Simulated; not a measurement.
**Single-point calculation, with input and output: BN**

- system: BN (R3m, 2 atoms in the cell)
- method: DFT LDA, scalar-relativistic, plane waves, PAW, no spin polarisation

The structure derives from a Materials Project entry. Figures and captions count atoms from 1; the log counts them from 0 in places.

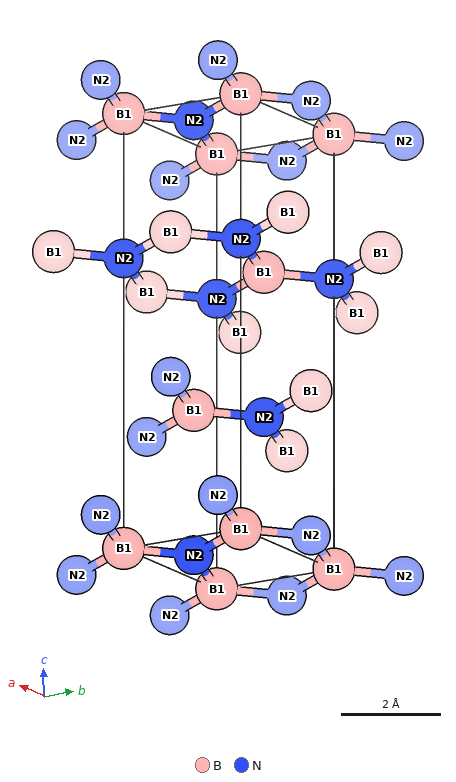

Fig. 1: The input geometry (ball-and-stick view of the cell 3 times as large as that of the calculation, set on its symmetry axes, seen at an oblique angle; neighbours outside the cell are drawn fainter; atoms are numbered from 1 in the order of the input).

Results in brief:

| quantity | value |
| --- | --- |
| outcome | converged |
| space group (tolerance 0.01 Å) | R3m (160) |
| electrons treated | 8 |
| free energy | −526.3417 eV |
| Fermi energy | 6.385 eV |
| gap on the k-point mesh | 4.21 eV |
| pressure | −4.24 GPa |
| largest force (length of the vector) | 0.002 eV/Å |
| hardware | 1 thread of Arm Neoverse V1, 24 GiB of memory available, shared host |
| wall time | 1.5 s |
| peak memory | 0.26 GiB |

Input file:
```yaml
crystal:
  lattice:
    - [1.2511217832, 0.7223354983, 3.3729344033]
    - [-1.2511217832, 0.7223354983, 3.3729344033]
    - [0.0, -1.4446709967, 3.3729344033]
  atoms:
    - { symbol: B, position: [0.9996712, 0.9996712, 0.9996712] }
    - { symbol: "N", position: [0.3327618, 0.3327618, 0.3327618] }
basis:
  ecutwfc: 420
kpoints:
  mp_grid: { grid: [9, 9, 9] }
hamiltonian:
  xc: lda
scf:
  occupations: { method: gaussian, width: 0.1 }
output:
  forces: true
  stress: true
  eigenvalues: true
```

Launch command:
```bash
dft run input.yaml --threads 1 --pin off --max-ram 2560MiB --backend cpu --events-out ev --progress --plain --runs-dir out
```

What the program printed:
```
basis.fft_grid_basis auto: the FFT boxes are laid along the combinations [[1, 0, -1], [0, 1, -1], [0, 0, 1]] of the cell's own vectors, 2.502, 2.502 and 3.669 Å long. The dense box has 18×18×25 points. Along the cell's own vectors, as sized, it would have 25×25×25, 1.93 times as many. Of the 6 symmetry operations that the crystal satisfies within crystal.symmetry.tolerance (time reversal apart; of a slab, those that keep its plane) the dense box along the cell's own vectors carries 6, and the one as laid loses 4 of those. basis.fft_grid_basis: typed keeps the cell's own vectors: state it where this run's energies or levels are differenced outside the engine with another run's, or held beside a run that keeps those vectors.
Engine: dft, aarch64-unknown-linux-gnu
Pseudopotentials: kind: paw
Pseudopotential: B, paw, valence charge 3, recommended cutoff 420 eV (normal), B.paw
Pseudopotential: N, paw, valence charge 5, recommended cutoff 420 eV (normal), N.paw
Functional definition: SPW92
  exchange = slater_x
  correlation = pw_c
Crystal: 2 atoms, lattice volume = 18.289 Å³
Basis set: ecut = 420 eV, 359 PW (Γ), FFT grids on a1−a3, a2−a3, a3
Bands: 8, of which v1, the nominal top of the filled ones, is band 4 counted from 1 (3 counted from 0)
Symmetry: 6 space group operations
Space group: R3m (ITA 160), of the structure as read, at distance tolerance 2.6e-5 Å
k-points: 85 of 729 (time reversal used)
Non-local potential: B, projectors of the file, l = 0: 2, l = 1: 2, l = 2: 1
Non-local potential: N, projectors of the file, l = 0: 2, l = 1: 2, l = 2: 1
PAW form: soft (Blöchl's): semilocal exchange-correlation on the pseudo side does not see the compensation charge
PAW frozen core: B, regenerated for the run's functional, and the local potential with it (the file was generated under x = pbe(κ = 0.804, μ = 0.2195149727645171), c = pbe(β = 0.06672455060314922))
PAW frozen core: N, regenerated for the run's functional, and the local potential with it (the file was generated under x = pbe(κ = 0.804, μ = 0.2195149727645171), c = pbe(β = 0.06672455060314922))
PAW one-centre angular grid: B, 110 points (default); XC on 64 Gauss nodes
PAW one-centre angular grid: N, 110 points (default); XC on 64 Gauss nodes
Initial density: superposition of atomic densities (neutral atoms: chi_scale 0, normalization atom), corrected by the library's trained network
Initial wavefunctions: pseudopotential atomic-orbital guess
Functional: x = slater, c = lda
SCF iter   1: F=—  HF=-526.345150 eV  |F-HF|=—  |Δ(HF+E_count)|=         —  Δρ=8.98e-3  dr2=1.33e-2  ethr=1.77e-3  ⟨swp⟩=3.9  Hψ=4424  notcnv=0
preconditioner: auto → none  [insulator: Δε(μ)=4.098 eV  Ē_g=18.277 eV  σ=0.100 eV  W_gap=1.00  n_scr=2 (ndim 8)  ℏωp=24.6 eV  f_vac=0.007  D(μ)=0.00/eV (n_scr^D=0)  ε∞_Penn≈2.8]
SCF iter   2: F=—  HF=-526.342220 eV  |F-HF|=—  |Δ(HF+E_count)|=   2.93e-3  Δρ=4.29e-3  dr2=1.57e-3  ethr=1.67e-4  ⟨swp⟩=1.5  Hψ=1453  notcnv=0
SCF iter   3: F=—  HF=-526.341774 eV  |F-HF|=—  |Δ(HF+E_count)|=   4.46e-4  Δρ=1.61e-3  dr2=1.98e-4  ethr=1.96e-5  ⟨swp⟩=2.7  Hψ=1074  notcnv=0
SCF iter   4: F=—  HF=-526.341728 eV  |F-HF|=—  |Δ(HF+E_count)|=   4.52e-5  Δρ=2.47e-4  dr2=5.21e-6  ethr=2.47e-6  ⟨swp⟩=1.0  Hψ=680  notcnv=0
SCF iter   5: F=—  HF=-526.341728 eV  |F-HF|=—  |Δ(HF+E_count)|=   7.90e-7  Δρ=2.72e-5  dr2=6.66e-8  ethr=6.52e-8  ⟨swp⟩=1.7  Hψ=867  notcnv=0
SCF iter   6: F=-526.341728 eV  HF=-526.341728 eV  |F-HF|=2.66e-9  |Δ(HF+E_count)|=   1.07e-8  Δρ=6.86e-6  dr2=3.87e-9  ethr=8.32e-10  ⟨swp⟩=2.5  Hψ=2697  notcnv=0
SCF 1 converged in 6 iterations: F = -526.341728 eV  dr2 = 3.87e-9
  greatest PAW one-centre occupation: 0.791 electrons in one spin orbital (limit 2), on the N atom at site 1 (counted from 0), in its partial waves of l = 0
```

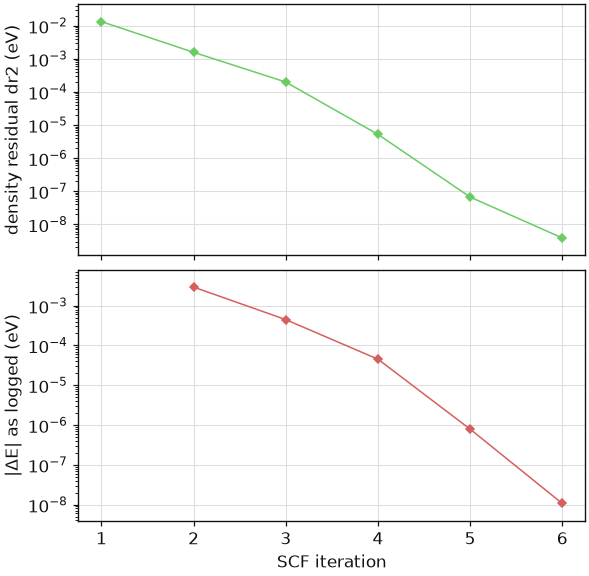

Fig. 2: Convergence of the self-consistent field: density residual dr2 and size of the energy change against the SCF iteration. The residual falls at every step.

```
SCF converged after 6 iterations
Free energy (F): -526.341728 eV
Harris-Foulkes:  -526.341728 eV  (|F-HF|=2.66e-9)
Internal energy: -526.341728 eV  (E = F + TS)
E sigma→0 (E₀):  -526.341728 eV
Fermi energy:    6.385217 eV
--- Per-component energies (eV) ---
  E_band       = -22.134296
  E_kinetic    = 182.857626
  E_local      = -355.497565  (includes V_loc(G=0)·N_el)
  E_nonlocal   = 59.853961
  E_hartree    = 114.247759
  E_xc         = -91.002022
  E_vxc        = -113.475851  (∫ρ·V_xc dr)
  E_paw        = -191.742460  (= ΣΔE_a)
  E_vpaw       = -24.367421  (= ΣTr[D̂ρ^β])
  E_aug_tail   = 0.000092  (compensation charges beyond the density's cutoff)
  E_ewald      = -245.184997
  E_core_change = 0.125878  (= ΣΔE_core)
  E_smearing   = -0.000000  (= −TS)
  E_closure    = -0.000000  (closes the sum)
  Σ components = -526.341728   (vs F -526.341728, Δ=0.00e0)
--- Forces (eV/Å), atoms counted from 1 ---
  atom   1  B      0.00000000     0.00000000    -0.00228679
  atom   2  N      0.00000000    -0.00000000     0.00236075
  max |Σ_I F_I| component: 7.40e-5 eV/Å
--- Stress (GPa, compression-positive) ---
       -5.893344       0.000000       0.000000
        0.000000      -5.893344      -0.000000
        0.000000      -0.000000      -0.947961
  P = ⅓ Tr σ = -4.2449 GPa (-42.449 kbar)
--- Band table (eV; the first three rows and the last of 85) ---
  k-point 0: bands = ["-13.2829", "0.0800", "2.9903", "2.9903", "9.1354", "15.8751", "15.8751", "17.2390"]
  k-point 1: bands = ["-13.0385", "0.3435", "2.0349", "2.5506", "9.6178", "15.7557", "16.4401", "16.9002"]
  k-point 2: bands = ["-12.3305", "-0.1486", "1.1222", "1.6150", "10.8222", "14.4280", "15.6233", "19.5165"]
  k-point 84: bands = ["-12.7735", "-1.6162", "2.0347", "2.5299", "13.9517", "15.5376", "16.8301", "17.3673"]
```

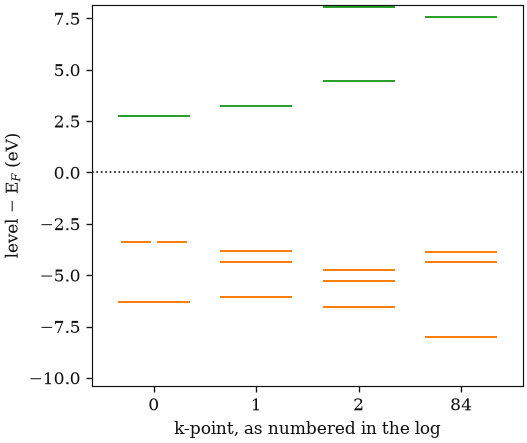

Fig. 3: Kohn–Sham levels near the Fermi level (dotted) at the few k-points that the log prints; levels within 0.02 eV of each other stand side by side. Among these points the highest filled and lowest empty levels are 6.15 eV apart; the gap on the full mesh, 4.21 eV, has an edge at a point that isn't printed.
